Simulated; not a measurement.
## ScC (Fm-3m): vibrational entropy S against temperature, fitted and tested on a withheld row

System: ScC (Fm-3m), 1 Sc and 1 C in the cell. Cell as run: a = 3.276, b = 3.276, c = 3.276 Å, angles 60.0, 60.0, 60.0°, 2 atoms. From the study “ScC (Fm-3m): phonons and vibrational spectra”.

Method: DFT PBEsol, scalar-relativistic, plane waves, PAW; PAW set soft_1. Settings shared by all rows: cutoff 420 eV, 16×16×16 k-mesh, 4×4×4 q-mesh, Methfessel-Paxton occupations, smearing width 0.2 eV, PAW set soft 1. The phonon runs are without spin polarisation, although the cell has an odd electron count. These are harmonic frequencies at zero temperature: anharmonic shifts, linewidths and thermal expansion are left out.

Harmonic thermodynamic functions per atom, from the density of states. Interpolated from a 4×4×4 q mesh.

The table, with one value held back:

```tsv
temperature (K)	vibrational entropy S (J/mol-atom/K)
0	0.00
50	0.34
100	2.54
200	10.26
300	17.64
400	23.73
500	28.76
600	33.02
700	?
800	39.90
900	42.75
1000	45.32
```

Q: Choose a law, fit it, and give the withheld vibrational entropy S (temperature = 700 K).

**Law.** At high temperature the harmonic entropy is S = 3R [ln(T/θ₀) + 1] + b/T², with kθ₀ the geometric mean of ħω, so S − 3R ln T is a straight line in 1/T² (3R = 24.943 J/(mol K), T in K). Only rows from 300 K up are used. In symbols, S − 3R ln T = c0 + c1 (10⁴/T²), with vibrational entropy S in J/mol-atom/K.

**Fit.** Least squares on 7 rows: the means are 0.0399084 for 10⁴/T² and -126.27 for S − 3R ln T; the sums about the means are Sxx = 0.00797109 and Sxy = 0.185561. So c1 = Sxy/Sxx = 23.2793 and c0 = -126.27 − c1 × 0.0399084 = -127.199.

```tsv
temperature (K)	10⁴/T²	S − 3R ln T	computed	fit	computed − fit
300	0.11111	-124.6317	17.64	17.659	-0.019
400	0.0625	-125.7175	23.73	23.703	0.027
500	0.04	-126.2535	28.76	28.746	0.014
600	0.027778	-126.5412	33.02	33.009	0.011
800	0.015625	-126.8369	39.90	39.902	-0.002
900	0.012346	-126.9249	42.75	42.763	-0.013
1000	0.01	-126.9829	45.32	45.337	-0.017
```

The intercept is 3R (1 − ln θ₀), so θ₀ = exp(1 − c0/3R) = 446 K, or 310 cm⁻¹.

**Prediction.** At temperature = 700 K, 10⁴/T² = 0.020408, the fit gives S − 3R ln T = -126.7239, so the law predicts 36.682 J/mol-atom/K. The computed value is 36.68 J/mol-atom/K, within one unit of its last digit of the prediction. The row lies between fitted rows, so this is an interpolation.

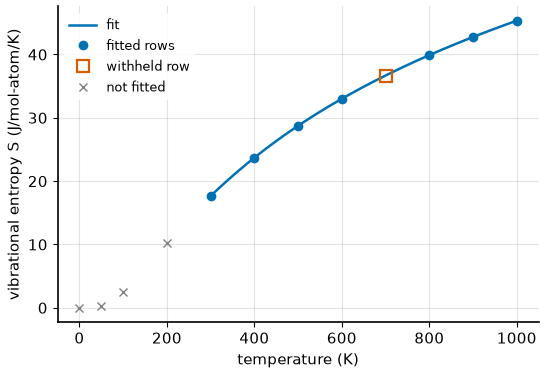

The rows, the fitted law and the withheld row.

Cost of the run (DFPT phonons, PBEsol, ScC, 2 atoms, k-mesh 16×16×16, cutoff 420 eV, q-mesh 4×4×4): 4.2 min of wall time on 4 threads of Arm Neoverse V1, shared host.

[Logs are printed without paths, hosts, clocks, repeated set-up lines and the standing remarks that a program may print on its own settings, such as how far it seeks lower states.]

[Hosts, paths, dates, database ids (printed as entryN), source tags and the programs' standing remarks are cut or masked in the printed files.]
